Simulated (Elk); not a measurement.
# ZnS: which peaks come from the k-mesh?

ZnS (space group F4̄3m, No. 216), a = 5.404 Å. Two runs with PBEsol in Elk differ in the mesh of k-points alone. The plot shows ε₂, with Lorentzian lines of 0.20 eV full width.

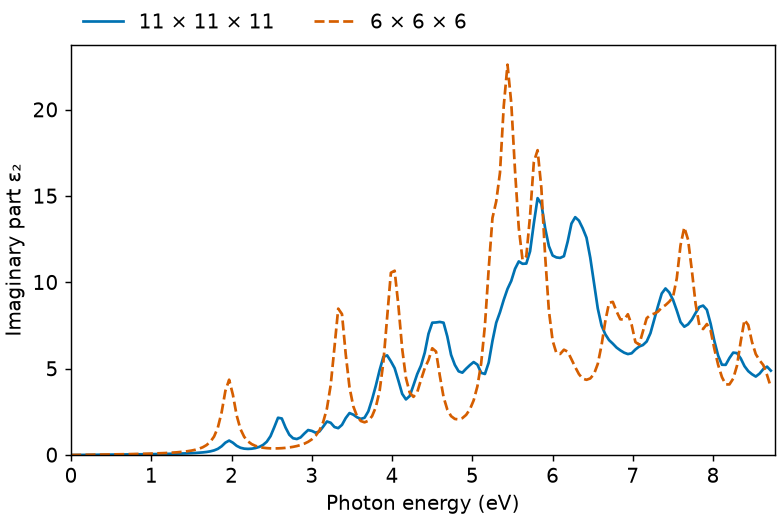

The two curves differ by up to 57 % of the tallest peak. The coarse mesh has peaks at 2.0, 3.3, 4.0 and 5.4 eV where the fine one gives less than two thirds of the height. With few points each transition shows as a line of its own, so such peaks belong largely to the sampling, not to the crystal. The finer curve still shows ripples too, so it isn't settled either. The dielectric constant ε∞ changes as well, from 6.88 to 6.40.

Unless a measurement is named, the values are calculated.

Wall times in the study that this comes from, which may hold more runs than are used here (Elk, PBEsol, LAPW, ZnS, 2 atoms), all on 4 threads of Intel Xeon Platinum 8259CL at 2.50GHz (Skylake/Cascade Lake), shared host:

| run | k-mesh | wall time |
| --- | --- | --- |
| SCF | 11×11×11 | 28 s |
| independent-particle spectrum | 11×11×11 | 1.9 s |
| SCF | 6×6×6 | 7.2 s |
| independent-particle spectrum | 6×6×6 | 0.52 s |

Each time is that of one step. Some steps read the files of earlier runs, which need not all be listed here.
